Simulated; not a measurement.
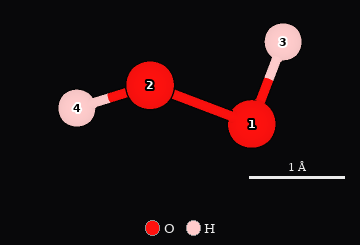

Fig. 1: The input geometry (ball-and-stick view, seen at a tilt; atoms are numbered from 1 in the order of the input).

## Geometry relaxation of H2O2

- system: H2O2
- method: RKS PBE0-D4/def2-TZVP

Figures and captions count atoms from 1; the log counts them from 0 in places.

**What the program printed**
```
Functional definition: PBE0
  name "PBE0"
  cite "Adamo & Barone, J. Chem. Phys. 110, 6158 (1999) doi:10.1063/1.478522"
  cite "Perdew, Burke & Ernzerhof, Phys. Rev. Lett. 77, 3865 (1996) doi:10.1103/PhysRevLett.77.3865"
  parent pbe
  parameter a = 0.25
  parameter kappa = 0.804
  parameter beta = 0.06672455060314922
  exchange = (1 - a)*pbe_x(kappa = kappa, mu = beta*pi^2/3) + a*exact_x
  correlation = pbe_c(beta = beta)
390 factors; their error is unknown
mean field evaluation 1: about -4119.0624 eV, gradient 3.7e1 eV
mean field evaluation 2: about -4118.1991 eV, gradient 4.4e1 eV
mean field evaluation 4: about -4121.2870 eV, gradient 3.1e-1 eV
mean field evaluation 8: about -4121.2921 eV, gradient 6.4e-3 eV
mean field -4121.29206446 eV, -151.4546898570 hartree, gradient 1.9e-5 eV, S^2 0.000000; 0 other end points of the search recorded, 0 dependent functions left out
the calculation of the forces begins
reference -4121.29208014 eV, -151.4546904329 hartree; 9, 9 occupied and 65, 65 virtual orbitals, 390 factors
relax step   1: F+E_penalty+E_count = -4121.30680205 eV  Δ(F+E_penalty+E_count) = +0.000e0 eV  max|allowed force component| = 4.240e-1 eV/Å  Δτ_max = 0.0000 Å  (23 SCF iters, accepted)
these checks for a lower state are left out or cut short: starts, cluster_reference, orbital_swaps, neighbouring_geometries, increment
390 factors; their error is unknown
mean field evaluation 16: about -4121.2900 eV, gradient 4.5e-3 eV
mean field -4121.29494303 eV, -151.4547956423 hartree, gradient 1.7e-5 eV, S^2 0.000000; 0 other end points of the search recorded, 0 dependent functions left out
the calculation of the forces begins
reference -4121.29495863 eV, -151.4547962156 hartree; 9, 9 occupied and 65, 65 virtual orbitals, 390 factors
relax step   2: F+E_penalty+E_count = -4121.30967056 eV  Δ(F+E_penalty+E_count) = -2.869e-3 eV  max|allowed force component| = 1.225e-1 eV/Å  Δτ_max = 0.0130 Å  (28 SCF iters, accepted)
these checks for a lower state are left out or cut short: starts, cluster_reference, orbital_swaps, neighbouring_geometries, increment
390 factors; their error is unknown
mean field -4121.29474664 eV, -151.4547884250 hartree, gradient 1.6e-5 eV, S^2 0.000000; 0 other end points of the search recorded, 0 dependent functions left out
the calculation of the forces begins
reference -4121.29476216 eV, -151.4547889956 hartree; 9, 9 occupied and 65, 65 virtual orbitals, 390 factors
relax step   3: F+E_penalty+E_count = -4121.30946729 eV  Δ(F+E_penalty+E_count) = +2.033e-4 eV  max|allowed force component| = 1.584e-1 eV/Å  Δτ_max = 0.0153 Å  (28 SCF iters, rejected (line search))
these checks for a lower state are left out or cut short: starts, cluster_reference, orbital_swaps, neighbouring_geometries, increment
390 factors; their error is unknown
mean field evaluation 32: about -4121.2955 eV, gradient 9.4e-5 eV
mean field -4121.29552869 eV, -151.4548171648 hartree, gradient 1.7e-5 eV, S^2 0.000000; 0 other end points of the search recorded, 0 dependent functions left out
the calculation of the forces begins
reference -4121.29554424 eV, -151.4548177363 hartree; 9, 9 occupied and 65, 65 virtual orbitals, 390 factors
relax step   4: F+E_penalty+E_count = -4121.31025046 eV  Δ(F+E_penalty+E_count) = -5.799e-4 eV  max|allowed force component| = 1.188e-2 eV/Å  Δτ_max = 0.0076 Å  (28 SCF iters, accepted)
these checks for a lower state are left out or cut short: starts, cluster_reference, orbital_swaps, neighbouring_geometries, increment
390 factors; their error is unknown
mean field -4121.29567718 eV, -151.4548226219 hartree, gradient 2.0e-5 eV, S^2 0.000000; 0 other end points of the search recorded, 0 dependent functions left out
the calculation of the forces begins
reference -4121.29569272 eV, -151.4548231928 hartree; 9, 9 occupied and 65, 65 virtual orbitals, 390 factors
relax step   5: F+E_penalty+E_count = -4121.31039551 eV  Δ(F+E_penalty+E_count) = -1.450e-4 eV  max|allowed force component| = 4.384e-3 eV/Å  Δτ_max = 0.0081 Å  (28 SCF iters, accepted)
```

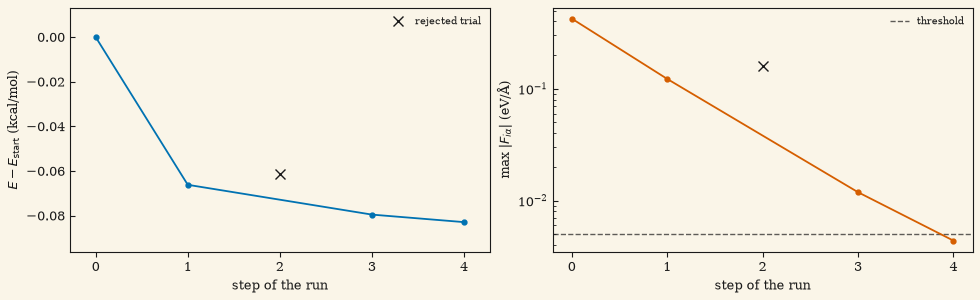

Fig. 2: Progress of the relaxation, step by step (the first geometry is step 0 here and step 1 in the log).

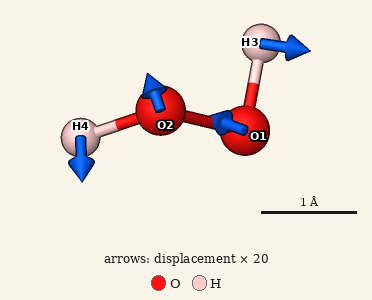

Fig. 3: The starting structure with the displacements as blue arrows, magnified 20 times (ball-and-stick view, seen at a tilt). The two geometries are laid on each other by the best rigid fit. H3 moves most after the best rigid fit: 0.028 Å. By element the largest moves are H 0.028 Å, O 0.026 Å. Among the contacts that change: O1–H3 0.973 → 0.965 Å. The energy falls by 0.08 kcal/mol in 4 geometry steps. Largest force component: 0.42 eV/Å at the start, 0.0044 eV/Å at the end. The line search rejected the trial step at point 2 (counted from 0) and went back. (Atoms are counted from 1 in the order of the input.)

```
390 factors; their error is unknown
mean field -4121.29567718 eV, -151.4548226219 hartree, gradient 1.7e-5 eV, S^2 0.000000; 1 other end points of the search recorded, 0 dependent functions left out
the calculation of the forces begins
reference -4121.29569272 eV, -151.4548231928 hartree; 9, 9 occupied and 65, 65 virtual orbitals, 390 factors
Total energy: -4121.31041104 eV, -151.4553640814 hartree
Atom 0 at    -0.595144    -0.181663    -1.737662 Å, force    -0.001689    -0.004384    -0.001765 eV/Å
Atom 1 at     0.501388     0.657865    -1.384466 Å, force     0.002442     0.002942     0.003553 eV/Å
Atom 2 at    -0.997657    -0.334467    -0.874135 Å, force     0.002352     0.002233    -0.000817 eV/Å
Atom 3 at     1.248848     0.083121    -1.589420 Å, force    -0.003104    -0.000791    -0.000971 eV/Å
Dipole moment:     0.128812    -0.271695     0.245930 e Å
```

**Trajectory as extended XYZ (Å, eV, eV/Å), 5 frames, from step=1 to step=5**
```
4
Properties=species:S:1:pos:R:3:forces:R:3 step=1 energy=-4121.30680
O    -0.6092   -0.1621   -1.7482   -0.0716  -0.0786   0.4240
O     0.4994    0.6661   -1.4054    0.0113   0.0033  -0.0007
H    -0.9755   -0.3503   -0.8663    0.0915   0.0714  -0.3893
H     1.2428    0.0711   -1.5658   -0.0312   0.0040  -0.0340
4
Properties=species:S:1:pos:R:3:forces:R:3 step=2 energy=-4121.30967
O    -0.6030   -0.1705   -1.7421   -0.0104  -0.0309   0.1225
O     0.5004    0.6629   -1.3967    0.0093  -0.0078   0.0110
H    -0.9860   -0.3438   -0.8706    0.0330   0.0308  -0.1171
H     1.2460    0.0763   -1.5763   -0.0320   0.0079  -0.0164
4
Properties=species:S:1:pos:R:3:forces:R:3 step=3 energy=-4121.30947 accepted=F
O    -0.5917   -0.1804   -1.7392   -0.1584  -0.0572   0.0155
O     0.4984    0.6595   -1.3843    0.1428   0.0310  -0.0133
H    -0.9911   -0.3336   -0.8745   -0.0429  -0.0268  -0.0184
H     1.2418    0.0794   -1.5877    0.0585   0.0530   0.0162
4
Properties=species:S:1:pos:R:3:forces:R:3 step=4 energy=-4121.31025
O    -0.5986   -0.1761   -1.7393    0.0003  -0.0119   0.0016
O     0.5008    0.6608   -1.3906    0.0022   0.0037   0.0112
H    -0.9911   -0.3391   -0.8730   -0.0050   0.0071  -0.0037
H     1.2464    0.0792   -1.5828    0.0025   0.0011  -0.0092
4
Properties=species:S:1:pos:R:3:forces:R:3 step=5 energy=-4121.31040
O    -0.5951   -0.1817   -1.7377   -0.0017  -0.0044  -0.0018
O     0.5014    0.6579   -1.3845    0.0024   0.0029   0.0036
H    -0.9977   -0.3345   -0.8741    0.0024   0.0022  -0.0008
H     1.2488    0.0831   -1.5894   -0.0031  -0.0008  -0.0010
```

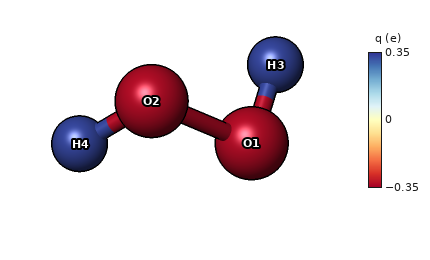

Fig. 4: Mulliken charges, as the colour of each atom (ball-and-stick view, seen at a tilt; atoms are numbered from 1 in the order of the input; Mulliken charges depend strongly on the basis). By element: O −0.33 and H +0.33 e.

This output came from the following input.

**Input**
```yaml
crystal:
  periodic: [false, false, false]
  atoms:
    - {symbol: O, position_ang: [-0.609190, -0.162066, -1.748166]}
    - {symbol: O, position_ang: [0.499399, 0.666117, -1.405395]}
    - {symbol: H, position_ang: [-0.975547, -0.350312, -0.866329]}
    - {symbol: H, position_ang: [1.242773, 0.071117, -1.565792]}
basis:
  gaussian: {orbitals: def2-TZVP}
hamiltonian: {xc: pbe0, dispersion: d4}
relax: {f_tol: 0.005, max_steps: 200}
```

Run as:
```bash
dft run in.yaml --threads 4 --pin off --events-out ev --progress --plain --max-ram 9574MiB
```

**Key numbers**

| quantity | value |
| --- | --- |
| outcome | converged |
| total energy | −4121.3104 eV |
| mean-field energy | −4121.2957 eV |
| dispersion energy | −0.0147 eV |
| SCF solution under orbital rotations | stable |
| largest force (length of the vector) at the end | 0.005 eV/Å |
| dipole moment | 1.87 D |
| hardware | 4 threads of Arm Neoverse V1, 23 GiB of memory available, shared host |
| wall time | 1.6 s (CPU time 5.1 s) |
| peak memory | 0.44 GiB |
